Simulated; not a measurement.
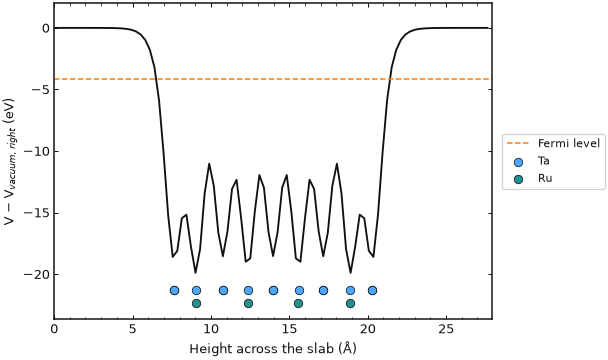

Plane-averaged electrostatic potential energy of an electron across the slab; circles at the bottom mark the heights of the atoms. System: a (100) slab cut from Ta₃Ru (Fm-3m), of composition Ta₇Ru₂ (not the bulk's), ended by Ta planes, 18 atoms in the cell. Computed with an electronic-structure code: DFT PBE, scalar-relativistic, plane waves, PAW, no spin polarisation, 8×8×1 k mesh, Gaussian smearing of 0.1 eV.

The work function is 4.14 eV, the same on both faces. The two vacuum levels agree, so the slab has no net dipole along its normal. The outermost atoms are 12.7 Å apart, which leaves 15.3 Å of vacuum in a cell 27.9 Å high.

Spin-orbit coupling is left out, which matters for Ta.

Run time: the PBE single point behind this (18 atoms in its input) needed 2.1 min of wall time on 8 threads of Arm Neoverse V2, with a peak memory of 5.5 GiB. The host was shared, so the time is rough. The program was a development build.
